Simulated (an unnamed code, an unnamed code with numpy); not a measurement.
# Ac2O3: photoexcited carriers and the lattice, part 2 of 2

Aim: how do the phonons, stress and gap of Ac2O3 respond when electrons are lifted over the gap?

unnamed code; DFT PBEsol, scalar-relativistic, plane waves, PAW.

So far, gap on the ground-state mesh (eV): step 2 (the cell as tabulated) 3.45; step 3 (self-consistent run, excited electrons 0 e/cell) 3.46.

The database entry behind the starting cell is an old determination (1949), so it need not match the best structure at ambient conditions.

**4. Phonons, excited electrons 0 e/cell**

The force constants come from forces on displaced atoms.

The input, input.yaml:

```yaml
crystal:
  lattice:
    - [4.0800002036, 0.0, 0.0]
    - [-2.0400001018, 3.5333838237, 0.0]
    - [0.0, 0.0, 6.3]
  atoms:
    - { symbol: Ac, position: [0.3333333333, 0.6666666667, 0.2459560905] }
    - { symbol: Ac, position: [0.6666666667, 0.3333333333, 0.7540439095] }
    - { symbol: O, position: [0.0, 0.0, 0.0] }
    - { symbol: O, position: [0.3333333333, 0.6666666667, 0.6436315944] }
    - { symbol: O, position: [0.6666666667, 0.3333333333, 0.3563684056] }
kpoints:
  mp_grid: { grid: [9, 9, 6] }
hamiltonian:
  xc: pbesol
scf:
  occupations: { method: fermi_dirac, width: 0.026 }
  n_extra_bands: 11
output:
  eigenvalues: true
phonons:
  method: fd
  supercell: [1, 1, 1]
```

On the command line:

```sh
dft run input.yaml --threads 4 --pin off --max-ram 9216MiB --backend cpu --events-out ev --progress --plain --runs-dir out
```

Numbers of over 12 decimals in the logs are rounded to 6 here.

What it wrote:

```text
[...]
Crystal: 5 atoms, lattice volume = 90.822 Å³
Basis set: ecut = 590 eV, 2917 PW (Γ), exchange–correlation on 80×80×120 points (8 copies of the dense FFT grid, shifted against one another)
Bands: 41, of which v1, the nominal top of the filled ones, is band 30 counted from 1 (29 counted from 0)
Symmetry: 12 space group operations
k-points: 62 of 486
[...]
SCF iter   1: F=—  HF=-33410.620356 eV  |F-HF|=—  |Δ(HF+E_count)|=         —  Δρ=9.82e-2  dr2=8.73e0  ethr=3.10e-3  ⟨swp⟩=12.7  Hψ=16292  notcnv=0  defer=14
[...]
SCF iter  12: F=-33408.458845 eV  HF=-33408.458845 eV  |F-HF|=0.00e0  |Δ(HF+E_count)|=  1.46e-11  Δρ=5.82e-8  dr2=2.22e-12  ethr=1.00e-12  ⟨swp⟩=5.0  Hψ=8140  notcnv=0
SCF 1 converged in 12 iterations: F = -33408.458845 eV  dr2 = 2.22e-12
[...]
Symmetry: 2 space group operations
k-points: 140 of 486 (time reversal used)
[...]
SCF iter   8: F=-33408.458836 eV  HF=-33408.458836 eV  |F-HF|=0.00e0  |Δ(HF+E_count)|=  1.46e-11  Δρ=6.78e-8  dr2=3.66e-12  ethr=1.00e-12  ⟨swp⟩=5.7  Hψ=25548  notcnv=0
SCF 2 converged in 8 iterations: F = -33408.458836 eV  dr2 = 3.66e-12
[...]
SCF iter  10: F=-33408.458821 eV  HF=-33408.458821 eV  |F-HF|=1.46e-11  |Δ(HF+E_count)|=  2.18e-11  Δρ=2.71e-8  dr2=6.01e-13  ethr=1.00e-12  ⟨swp⟩=6.0  Hψ=21057  notcnv=0
SCF 3 converged in 10 iterations: F = -33408.458821 eV  dr2 = 6.01e-13
[...]
SCF iter   4: F=-33408.458820 eV  HF=-33408.458820 eV  |F-HF|=1.46e-11  |Δ(HF+E_count)|=  2.18e-11  Δρ=6.34e-8  dr2=2.06e-12  ethr=1.00e-12  ⟨swp⟩=6.0  Hψ=27941  notcnv=0
SCF 4 converged in 4 iterations: F = -33408.458820 eV  dr2 = 2.06e-12
[...]
SCF iter   9: F=-33408.458823 eV  HF=-33408.458823 eV  |F-HF|=0.00e0  |Δ(HF+E_count)|=  1.46e-11  Δρ=5.56e-8  dr2=2.43e-12  ethr=1.00e-12  ⟨swp⟩=6.3  Hψ=24270  notcnv=0
SCF 5 converged in 9 iterations: F = -33408.458823 eV  dr2 = 2.43e-12
[...]
SCF iter   4: F=-33408.458823 eV  HF=-33408.458823 eV  |F-HF|=0.00e0  |Δ(HF+E_count)|=  1.46e-11  Δρ=6.50e-8  dr2=2.29e-12  ethr=1.00e-12  ⟨swp⟩=5.8  Hψ=25206  notcnv=0
SCF 6 converged in 4 iterations: F = -33408.458823 eV  dr2 = 2.29e-12
SCF converged after 12 iterations
Free energy (F): -33408.458845 eV
[...]
Internal energy: -33408.458845 eV  (E = F + TS)
E sigma→0 (E₀):  -33408.458845 eV
Fermi energy:    13.576196 eV
[...]
--- Forces (eV/Å), atoms counted from 1 ---
  atom   1  Ac     0.00000000    -0.00000000     0.00054324
  atom   2  Ac    -0.00000000     0.00000000    -0.00054324
  atom   3  O      0.00000000     0.00000000     0.00000000
  atom   4  O     -0.00000000    -0.00000000    -0.00001542
  atom   5  O     -0.00000000     0.00000000     0.00001542
  max |Σ_I F_I| component: 3.70e-17 eV/Å
--- Band table (eV; the first three rows and the last of 62) ---
  k-point 0: bands = [... 26 lower, 9.9312, 11.3254, 11.3254, 11.5506, 15.2584, 16.8403, 16.8403, 17.1398, ... 7 higher]
  k-point 1: bands = [... 26 lower, 10.2228, 11.3569, 11.3571, 11.3571, 15.5541, 16.9199, 16.9199, 17.1948, ... 7 higher]
  k-point 2: bands = [... 26 lower, 10.4143, 10.9847, 11.4251, 11.4251, 16.1986, 17.0989, 17.0989, 17.5429, ... 7 higher]
  k-point 61: bands = [... 26 lower, 11.4628, 11.5576, 11.5576, 11.6004, 16.1548, 17.1997, 17.6903, 17.6903, ... 7 higher]
--- Phonons: 5 displaced members + reference (amplitude 0.0025 Å, Σ member SCF iterations 35) ---
  symmetry images taken by strict's conditions (phonons.symmetry_images: auto; settled by no image being taken that strict refuses)
  ASR residual: 4.751e-4 → 0.000e0 eV/Å²; symmetrization residual: 2.824e-4 eV/Å²
  largest component of a force at the reference: 5.4e-4 eV/Å
  ASR residual per site (eV/Å²): 2.18e-4 2.18e-4 4.75e-4 6.79e-5 6.79e-5
  Γ frequencies (cm⁻¹): 0.00 0.00 0.00 77.99 77.99 148.32 159.86 159.86 172.09 340.26 340.26 362.59 370.53 370.53 410.46
  density of states and harmonic sums: on the 17×17×10 q-mesh, interpolated from the force constants of a 1×1×1 supercell (no non-analytic term)
  largest difference from the sums on the solved wave vectors: F 5.66e-1 eV, S 8.25e-4 and C_V 2.58e-4 eV/K
  zero-point energy: 0.200161 eV/cell   skipped modes (ω ≤ 0): 3   left out of the sums: 6.92e-5 of the cell's modes: C_V's classical limit lies that fraction below 3 k_B per atom; for a crystal, a wire or a layer, F and S can be off by more, and a phonons.interpolated_qmesh denser along its periods is the remedy for the sampling
```

Run time: 1.9 min. Hardware: 4 threads of Arm Neoverse V1, shared host; peak memory 1.1 GiB; 7.4 min of CPU time.

Numbers from this step:

- point group: -3m

**5. Self-consistent run, excited carriers**

input.yaml, as its differences from that of step 4:

```diff
@@ -16,8 +16,8 @@
 scf:
-  occupations: { method: fermi_dirac, width: 0.026 }
+  occupations: { method: fermi_dirac, width: 0.026, conduction_electrons: 0.05 }
   n_extra_bands: 11
 output:
+  forces: true
+  stress: true
   eigenvalues: true
-phonons:
-  method: fd
-  supercell: [1, 1, 1]
+  populations: true
```

What it wrote:

```text
[...]
Crystal: 5 atoms, lattice volume = 90.822 Å³
Basis set: ecut = 590 eV, 2917 PW (Γ), exchange–correlation on 80×80×120 points (8 copies of the dense FFT grid, shifted against one another)
Bands: 42, of which v1, the nominal top of the filled ones, is band 30 counted from 1 (29 counted from 0)
Symmetry: 12 space group operations
[...]
k-points: 62 of 486
[...]
k-point 2: bands = [... 26 lower, 10.3907, 10.9531, 11.3835, 11.3835, 16.1804, 17.0903, 17.0903, 17.5301, ... 8 higher]
  k-point 61: bands = [... 26 lower, 11.4309, 11.5143, 11.5143, 11.5826, 16.1399, 17.1924, 17.6754, 17.6754, ... 8 higher]
--- Löwdin populations: 5 sites ---
  site symbol       q [e]
     0     Ac     20.3291
     1     Ac     20.3291
     2      O      6.5113
     3      O      6.3783
     4      O      6.3783
  spilling = 0.001233 (of n_electrons = 60.000000)
[key lines of the parts left out:]
SCF converged after 11 iterations
Free energy (F): -33408.272498 eV
Fermi energy:    13.707946 (holes 11.787320, electrons 15.628571) eV
P = ⅓ Tr σ = -1.8982 GPa (-18.982 kbar)
```

Elapsed: 12 s, on 4 threads; peak memory 0.75 GiB.

**6. Phonons, excited electrons 0.05 e/cell**

input.yaml, as its differences from that of step 5:

```diff
@@ -19,5 +19,5 @@
 output:
-  forces: true
-  stress: true
   eigenvalues: true
-  populations: true
+phonons:
+  method: fd
+  supercell: [1, 1, 1]
```

What it wrote:

```text
[...]
Crystal: 5 atoms, lattice volume = 90.822 Å³
Basis set: ecut = 590 eV, 2917 PW (Γ), exchange–correlation on 80×80×120 points (8 copies of the dense FFT grid, shifted against one another)
Bands: 42, of which v1, the nominal top of the filled ones, is band 30 counted from 1 (29 counted from 0)
Symmetry: 12 space group operations
k-points: 62 of 486
[...]
k-point 2: bands = [... 26 lower, 10.3906, 10.9531, 11.3835, 11.3835, 16.1803, 17.0903, 17.0903, 17.5301, ... 8 higher]
  k-point 61: bands = [... 26 lower, 11.4309, 11.5143, 11.5143, 11.5826, 16.1398, 17.1924, 17.6754, 17.6754, ... 8 higher]
[...]
ASR residual: 6.872e-4 → 0.000e0 eV/Å²; symmetrization residual: 5.645e-4 eV/Å²
  largest component of a force at the reference: 3.0e-2 eV/Å
  ASR residual per site (eV/Å²): 6.87e-4 6.87e-4 1.76e-4 5.31e-4 5.31e-4
[...]
[key lines of the parts left out:]
SCF converged after 15 iterations
Free energy (F): -33408.272498 eV
Fermi energy:    13.707915 (holes 11.787306, electrons 15.628525) eV
```

Run time: 2 min. Hardware: 4 threads; peak memory 1.1 GiB.

**7. Self-consistent run, excited carriers**

input.yaml, as its differences from that of step 6:

```diff
@@ -16,8 +16,8 @@
 scf:
-  occupations: { method: fermi_dirac, width: 0.026, conduction_electrons: 0.05 }
+  occupations: { method: fermi_dirac, width: 0.026, conduction_electrons: 0.2 }
   n_extra_bands: 11
 output:
+  forces: true
+  stress: true
   eigenvalues: true
-phonons:
-  method: fd
-  supercell: [1, 1, 1]
+  populations: true
```

What it wrote:

```text
[...]
Crystal: 5 atoms, lattice volume = 90.822 Å³
Basis set: ecut = 590 eV, 2917 PW (Γ), exchange–correlation on 80×80×120 points (8 copies of the dense FFT grid, shifted against one another)
Bands: 42, of which v1, the nominal top of the filled ones, is band 30 counted from 1 (29 counted from 0)
Symmetry: 12 space group operations
[...]
k-points: 62 of 486
[...]
k-point 2: bands = [... 26 lower, 10.3178, 10.8661, 11.2736, 11.2736, 16.1392, 17.0677, 17.0677, 17.4973, ... 8 higher]
  k-point 61: bands = [... 26 lower, 11.3468, 11.4000, 11.4000, 11.5192, 16.1050, 17.1752, 17.6347, 17.6347, ... 8 higher]
--- Löwdin populations: 5 sites ---
  site symbol       q [e]
     0     Ac     20.3555
     1     Ac     20.3555
     2      O      6.4900
     3      O      6.3634
     4      O      6.3634
  spilling = 0.001204 (of n_electrons = 60.000000)
[key lines of the parts left out:]
SCF converged after 13 iterations
Free energy (F): -33407.676956 eV
Fermi energy:    13.668980 (holes 11.632564, electrons 15.705397) eV
P = ⅓ Tr σ = -1.7634 GPa (-17.634 kbar)
```

Wall time 13 s (4 threads); peak memory 0.76 GiB.

**8. Phonons, excited electrons 0.2 e/cell**

input.yaml, as its differences from that of step 7:

```diff
@@ -19,5 +19,5 @@
 output:
-  forces: true
-  stress: true
   eigenvalues: true
-  populations: true
+phonons:
+  method: fd
+  supercell: [1, 1, 1]
```

What it wrote:

```text
[...]
Crystal: 5 atoms, lattice volume = 90.822 Å³
Basis set: ecut = 590 eV, 2917 PW (Γ), exchange–correlation on 80×80×120 points (8 copies of the dense FFT grid, shifted against one another)
Bands: 42, of which v1, the nominal top of the filled ones, is band 30 counted from 1 (29 counted from 0)
Symmetry: 12 space group operations
k-points: 62 of 486
[...]
k-point 2: bands = [... 26 lower, 10.3177, 10.8661, 11.2736, 11.2736, 16.1392, 17.0677, 17.0677, 17.4973, ... 8 higher]
  k-point 61: bands = [... 26 lower, 11.3469, 11.4000, 11.4000, 11.5192, 16.1050, 17.1752, 17.6347, 17.6347, ... 8 higher]
[...]
ASR residual: 5.725e-4 → 0.000e0 eV/Å²; symmetrization residual: 2.300e-4 eV/Å²
  largest component of a force at the reference: 9.8e-2 eV/Å
  ASR residual per site (eV/Å²): 5.36e-4 5.36e-4 5.73e-4 2.69e-4 2.69e-4
[...]
[key lines of the parts left out:]
SCF converged after 15 iterations
Free energy (F): -33407.676956 eV
Fermi energy:    13.668978 (holes 11.632571, electrons 15.705385) eV
```

Run time: 2.1 min. Hardware: 4 threads; peak memory 1.1 GiB.

**9. The series**

This step: DFT PBEsol, scalar-relativistic, plane waves, PAW (unnamed code with numpy post-processing).

At the cell of the ground state; adiabatic phonons, no LO-TO term. Series, by row:

| x electrons a cell held in the conduction bands (e/cell) | carriers (cm^-3) | pressure change (GPa) | gap between the band sets (eV) | Fermi level - valence top (eV) | largest force component (eV/Å) | highest Γ mode (cm⁻¹) | lowest optical Γ mode (cm⁻¹) | lowest mode off Γ (cm⁻¹) |
| --- | --- | --- | --- | --- | --- | --- | --- | --- |
| 0 | 0 | 0 | 3.455 | - | 7.00e-4 | 410.5 | 78 | - |
| 0.05 | 5.51e20 | 0.081 | 3.459 | - | 0.0294 | 398.9 | 77.2 | - |
| 0.2 | 2.20e21 | 0.216 | 3.489 | - | 0.0977 | 367 | 75.8 | - |

Frequency against x electrons a cell held in the conduction bands:

| x electrons a cell held in the conduction bands (e/cell) | highest Γ mode (cm⁻¹) | lowest optical Γ mode (cm⁻¹) |
| --- | --- | --- |
| 0.0000 | 410 | 78 |
| 0.0500 | 399 | 77.2 |
| 0.2000 | 367 | 75.8 |

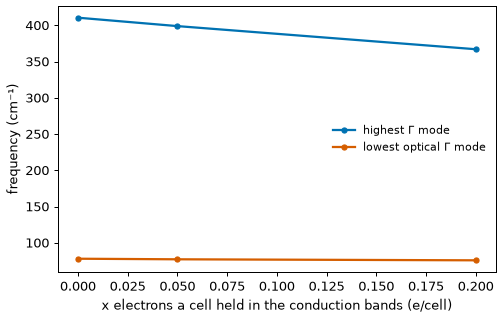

Frequency, plotted against x electrons a cell held in the conduction bands.

**10. Summary of results**

```yaml
x_electrons_a_cell_held_in_the_conduction_bands_e_cell_first_and_last: 0 and 0.2
carriers_cm_minus_3_first_and_last: 0 and 2.20e21
pressure_change_gpa_first_and_last: 0 and 0.216
gap_between_the_band_sets_ev_first_and_last: 3.455 and 3.489
largest_force_component_ev_a_first_and_last: 7.00e-4 and 0.0977
highest_gamma_mode_cm_minus1_first_and_last: 410.5 and 367
lowest_optical_gamma_mode_cm_minus1_first_and_last: 78 and 75.8
```

What this shows: With 0.2 excited electrons a cell the highest zone-centre frequency falls by 10.6 %. The highest zone-centre frequency goes from 410 to 367 cm⁻¹ at the last point. At the last point the carriers raise the mean pressure on the clamped cell by 0.2 GPa. Frequencies are ranked by size, not followed by pattern, so where modes cross a single mode can soften far more than these figures show. In the members of the series only the zone centre was solved for the phonons. The ions stay at their ground-state places. The gap column is the Kohn–Sham value and leaves out the change in screened exchange among the carriers. Electrons and holes keep separate Fermi levels, as after a light pulse and before recombination. Spin–orbit coupling is left out, which can shift and split bands of the heavier elements.

[Launcher and loader lines and one remark on files are left out of these logs.]

[Logs are printed without paths, hosts, clocks, repeated set-up lines and the standing remarks that a program may print on its own settings, such as how far it seeks lower states.]

[Hosts, paths, dates, database ids (printed as entryN), source tags and the programs' standing remarks are cut or masked in the printed files.]
